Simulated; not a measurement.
# CHP (singlet): correlated methods under varied settings at distance C1–H3 = 1.073 Å

What do other methods and options give for CHP (singlet) at this geometry, and how long do they take?

Method: the settings change from run to run; program: unnamed code, Gaussian basis.

17 further runs of the same task are left out: 14 that didn't finish, 3 set aside as unsound or not needed. Runs told in other sessions of the task aren't counted.

## (1) The system

The geometry derives from a PBE0/def2-TZVP stationary point (not a proven minimum). One bond is set to the value named and the two fragments are kept rigid.

3 atoms, charge 0, spin multiplicity 1.

Atoms are counted from 1 here; the program's logs count them from 0.

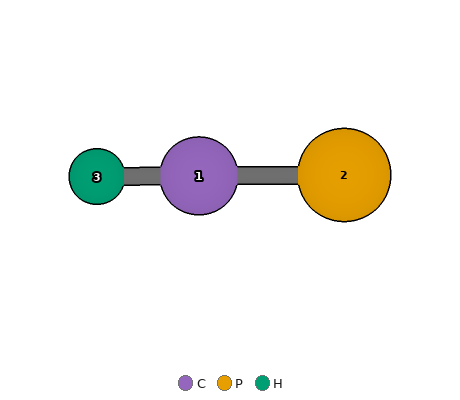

The geometry (carbon purple, phosphorus amber, hydrogen teal); atoms are numbered from 1 in the order of the file.

## (2) CCSD(T) on RHF/6-31G

Input file in.yaml:

```yaml
crystal:
  periodic: [false, false, false]
  atoms:
    - {symbol: C, position_ang: [0.000000, 0.000000, 0.152400]}
    - {symbol: P, position_ang: [0.000000, 0.000000, -1.378200]}
    - {symbol: H, position_ang: [0.000000, 0.000000, 1.225800]}
basis:
  gaussian: {orbitals: 6-31G}
magnetization: {spin_polarized: false}
correlation: {method: ccsd_t, electrons: all}
```

On the command line:

```console
> dft run in.yaml --threads 1 --pin off --events-out ev --progress --plain --max-ram 2393MiB
```

The log of the run:

```text
Functional definition: HF
  name "HF"
  cite "Fock, Z. Phys. 61, 126 (1930) doi:10.1007/BF01340294"
  parent pbe
  exchange = exact_x
  correlation = 0
299 factors; integrals over basis functions are off by at most 2.5e-4 eV
mean field evaluation 1: about -10314.1051 eV, gradient 1.1e1 eV
mean field evaluation 2: about -10314.1096 eV, gradient 1.1e1 eV
mean field evaluation 4: about -10314.5484 eV, gradient 2.8e0 eV
mean field evaluation 8: about -10314.5740 eV, gradient 6.0e-6 eV
mean field evaluation 16: about -10314.5737 eV, gradient 2.7e-1 eV
mean field -10314.57399334 eV, -379.0536027859 hartree, gradient 2.7e-6 eV, S^2 0.000000; 0 other end points of the search recorded, 0 dependent functions left out; unrestricted orbitals would lower it
reference -10314.57399334 eV, -379.0536027859 hartree; 11, 11 occupied and 13, 13 virtual orbitals, 299 factors
second order -4.74389468 eV of doubles, -0.00000000 eV of singles
cycle   1  -4.54293814 eV  change    2.0e-1 eV  update   8.4e-2
cycle   2  -4.76178139 eV  change   -2.2e-1 eV  update   3.1e-2
cycle   3  -4.85364320 eV  change   -9.2e-2 eV  update   1.8e-2
cycle   4  -4.87038577 eV  change   -1.7e-2 eV  update   6.4e-3
cycle   5  -4.87798499 eV  change   -7.6e-3 eV  update   2.2e-3
cycle   6  -4.87696357 eV  change    1.0e-3 eV  update   3.9e-4
cycle   7  -4.87727239 eV  change   -3.1e-4 eV  update   8.6e-5
cycle   8  -4.87727866 eV  change   -6.3e-6 eV  update   2.0e-5
perturbative correction -0.17622571 eV, -0.0064761753 hartree
Total energy: -10319.62749771 eV, -379.2393156462 hartree
```

Run time: 0.36 s. Hardware: 1 thread of Arm Neoverse V1, shared host.

From the report: correlation -5.0535 eV; T1 0.010; largest double amplitude 0.14.

## (3) CCSDT(Q)/B on UHF/6-31G

in.yaml, as its differences from that of step 2:

```diff
@@ -8,3 +8,5 @@
   gaussian: {orbitals: 6-31G}
-magnetization: {spin_polarized: false}
-correlation: {method: ccsd_t, electrons: all}
+magnetization: {spin_polarized: true, initial_magnetization: 0}
+correlation: {method: ccsdt_q_b, electrons: outside_noble_gas}
+scf: {lower_state_search: off}
+output: {forces: true}
```

The command is unchanged.

The log of the run, shortened:

```text
Functional definition: HF
  name "HF"
  cite "Fock, Z. Phys. 61, 126 (1930) doi:10.1007/BF01340294"
  parent pbe
[...]
499 factors; integrals over basis functions are off by at most 4.5e-8 eV
[...]
mean field -10314.75421960 eV, -379.0602259786 hartree, gradient 1.5e-6 eV, S^2 0.584482; 1 other end points of the search recorded, 0 dependent functions left out
6 core orbitals not correlated: weight in the atoms' cores, before any rotation towards them, 1.000 or more for the frozen orbitals, at most 0.000 for the correlated occupied ones
reference -10314.75421960 eV, -379.0602259786 hartree; 5, 5 occupied and 13, 13 virtual orbitals, 499 factors
second order -3.40385051 eV of doubles, -0.00000000 eV of singles
cycle   1  -3.62120244 eV  change   -2.2e-1 eV  update   1.2e-1
[...]
cycle  16  -4.74442815 eV  change   -2.2e-7 eV  update   5.6e-7
perturbative correction -0.03543403 eV, -0.0013021764 hartree
[...]
Total energy: -10319.53408177 eV, -379.2358826737 hartree
Atom 0 at     0.000000     0.000000     0.152400 Å, force     0.000000    -0.000000     3.801846 eV/Å
Atom 1 at     0.000000     0.000000    -1.378200 Å, force     0.000000     0.000000    -4.084725 eV/Å
Atom 2 at     0.000000     0.000000     1.225800 Å, force    -0.000000    -0.000000     0.282879 eV/Å
Dipole moment:     0.000000    -0.000000     0.190730 e Å
Checks for a lower state left out: starts, cluster_reference, orbital_swaps, neighbouring_geometries, increment
```

Run time: 15 s. Hardware: 1 thread of Arm Neoverse V1, shared host.

From the report: ⟨S²⟩ of the determinant 0.584 (pure singlet: 0.00); correlation -4.7799 eV; T1 0.099; largest double amplitude 0.16. The determinant of CCSDT(Q)/B (⟨S²⟩ 0.58) is far from a pure spin state, so its energy mixes those of several spin states; high orders of coupled cluster remove much of that, low ones don't.

## (4) CCSD(T) on RHF/aug-cc-pVDZ

Input file in.yaml:

```yaml
crystal:
  periodic: [false, false, false]
  atoms:
    - {symbol: C, position_ang: [0.000000, 0.000000, 0.152400]}
    - {symbol: P, position_ang: [0.000000, 0.000000, -1.378200]}
    - {symbol: H, position_ang: [0.000000, 0.000000, 1.225800]}
basis:
  gaussian: {orbitals: aug-cc-pVDZ}
magnetization: {spin_polarized: false}
correlation: {method: ccsd_t, electrons: outside_noble_gas}
output: {forces: true}
```

Launched as before.

The log of the run, shortened:

```text
Functional definition: HF
  name "HF"
  cite "Fock, Z. Phys. 61, 126 (1930) doi:10.1007/BF01340294"
  parent pbe
[...]
605 factors; integrals over basis functions are off by at most 1.1e-3 eV
[...]
mean field -10316.64955227 eV, -379.1298781695 hartree, gradient 2.0e-6 eV, S^2 0.000000; 0 other end points of the search recorded, 0 dependent functions left out; unrestricted orbitals would lower it
6 core orbitals not correlated: weight in the atoms' cores, before any rotation towards them, 1.000 or more for the frozen orbitals, at most 0.000 for the correlated occupied ones
reference -10316.64955227 eV, -379.1298781695 hartree; 5, 5 occupied and 48, 48 virtual orbitals, 605 factors
second order -6.99127459 eV of doubles, -0.00000000 eV of singles
cycle   1  -7.03314566 eV  change   -4.2e-2 eV  update   8.8e-2
[...]
cycle  10  -7.40019244 eV  change   -9.7e-7 eV  update   1.7e-6
perturbative correction -0.40867460 eV, -0.0150185144 hartree
[...]
Total energy: -10324.45841931 eV, -379.4168487402 hartree
Atom 0 at     0.000000     0.000000     0.152400 Å, force    -0.000000    -0.000000     2.124754 eV/Å
Atom 1 at     0.000000     0.000000    -1.378200 Å, force     0.000000    -0.000000    -2.628564 eV/Å
Atom 2 at     0.000000     0.000000     1.225800 Å, force     0.000000     0.000000     0.503810 eV/Å
Dipole moment:     0.000000     0.000000     0.098727 e Å
```

Wall time 2.5 s (1 thread of Arm Neoverse V1, shared host).

From the report: correlation -7.8089 eV; T1 0.015; largest double amplitude 0.07.

## (5) CCSD(T)/6-31G

in.yaml, as its differences from that of step 4:

```diff
@@ -7,5 +7,5 @@
 basis:
-  gaussian: {orbitals: aug-cc-pVDZ}
-magnetization: {spin_polarized: false}
+  gaussian: {orbitals: 6-31G}
+magnetization: {spin_polarized: true, initial_magnetization: 0}
+hamiltonian: {xc: {name: PBE}}
 correlation: {method: ccsd_t, electrons: outside_noble_gas}
-output: {forces: true}
```

Same command.

The log of the run, shortened:

```text
Functional definition: PBE
  name "PBE"
  cite "Perdew, Burke & Ernzerhof, Phys. Rev. Lett. 77, 3865 (1996) doi:10.1103/PhysRevLett.77.3865"
  parent pbe
[...]
299 factors; integrals over basis functions are off by at most 2.5e-4 eV
[...]
mean field -10333.04910802 eV, -379.7325507276 hartree, gradient 4.1e-7 eV, S^2 0.000000; 0 other end points of the search recorded, 0 dependent functions left out
6 core orbitals not correlated: weight in the atoms' cores, before any rotation towards them, 1.000 or more for the frozen orbitals, at most 0.000 for the correlated occupied ones
reference -10314.26616540 eV, -379.0422903177 hartree; 5, 5 occupied and 13, 13 virtual orbitals, 299 factors
second order -4.89358616 eV of doubles, -0.20433389 eV of singles
cycle   1  -4.58734937 eV  change    4.9e-1 eV  update   9.4e-2
[...]
cycle  10  -4.95295053 eV  change   -3.6e-6 eV  update   1.2e-6
perturbative correction -0.20169875 eV, -0.0074122923 hartree
Total energy: -10319.42081467 eV, -379.2317201846 hartree
```

Wall time 1.1 s (1 thread of Arm Neoverse V1, shared host).

From the report: ⟨S²⟩ of the determinant 0.000 (pure singlet: 0.00); correlation -5.1546 eV; T1 0.011; largest double amplitude 0.14. The orbitals are Kohn-Sham ones, so correlation energy and T1 don't compare with those on Hartree-Fock orbitals.

## (6) CCSDT on RHF/6-31G*

Input file in.yaml:

```yaml
crystal:
  periodic: [false, false, false]
  atoms:
    - {symbol: C, position_ang: [0.000000, 0.000000, 0.152400]}
    - {symbol: P, position_ang: [0.000000, 0.000000, -1.378200]}
    - {symbol: H, position_ang: [0.000000, 0.000000, 1.225800]}
basis:
  gaussian: {orbitals: "6-31G*"}
magnetization: {spin_polarized: false}
correlation: {method: ccsdt, electrons: all}
output: {forces: true}
```

Same command.

The log of the run, shortened:

```text
Functional definition: HF
  name "HF"
  cite "Fock, Z. Phys. 61, 126 (1930) doi:10.1007/BF01340294"
  parent pbe
[...]
594 factors; integrals over basis functions are off by at most 9.2e-8 eV
[...]
mean field -10315.96937244 eV, -379.1048820221 hartree, gradient 2.5e-6 eV, S^2 0.000000; 0 other end points of the search recorded, 0 dependent functions left out; unrestricted orbitals would lower it
reference -10315.96937244 eV, -379.1048820221 hartree; 11, 11 occupied and 25, 25 virtual orbitals, 594 factors
second order -6.95953181 eV of doubles, -0.00000000 eV of singles
cycle   1  -6.94672280 eV  change    1.3e-2 eV  update   1.1e-1
[...]
cycle  14  -7.71161083 eV  change   -7.3e-7 eV  update   3.0e-7
[...]
Total energy: -10323.68098328 eV, -379.3882784931 hartree
Atom 0 at     0.000000     0.000000     0.152400 Å, force    -0.000000     0.000000     1.356444 eV/Å
Atom 1 at     0.000000     0.000000    -1.378200 Å, force    -0.000000    -0.000000    -1.522009 eV/Å
Atom 2 at     0.000000     0.000000     1.225800 Å, force     0.000000    -0.000000     0.165565 eV/Å
Dipole moment:    -0.000000    -0.000000     0.144524 e Å
```

It took 58 s on 1 thread of Arm Neoverse V1, shared host; peak memory 0.56 GiB.

From the report: correlation -7.7116 eV; T1 0.010; largest double amplitude 0.14.

## (7) All runs side by side

Where basis and cores are those of an earlier FCI/6-31G run (-10319.5460 eV), and the records show the same count of frozen orbitals and kind of state, the miss against it is given; a blank cell means that this couldn't be shown.

| level | correlated | functions | energy (eV) | from FCI (meV) | time |
| --- | --- | --- | --- | --- | --- |
| CCSD(T) on RHF/6-31G | all | 24 | -10319.6275 |  | 0.36 s |
| CCSDT(Q)/B on UHF/6-31G | outside noble gas | 24 | -10319.5341 | 11.9 | 15 s |
| CCSD(T) on RHF/aug-cc-pVDZ | outside noble gas | 59 | -10324.4584 |  | 2.5 s |
| CCSD(T)/6-31G (on PBE orbitals) | outside noble gas | 24 | -10319.4208 | 125.2 | 1.1 s |
| CCSDT on RHF/6-31G* | all | 36 | -10323.6810 |  | 58 s |

## (8) Outcome

| quantity | value |
| --- | --- |
| runs | 5 |
| quickest | CCSD(T) on RHF/6-31G, 0.36 s |
| slowest | CCSDT on RHF/6-31G*, 58 s |

**Reading.** Total energies in different bases, with other cores or another treatment of relativity can't be set against each other. CCSDT on RHF/6-31G* took 160 times as long as CCSD(T) on RHF/6-31G; the jobs differ in more than the method. Among the correlated runs with a miss given, it spans +12 to +125 meV. Cores frozen from Kohn-Sham orbitals shift the total energy.
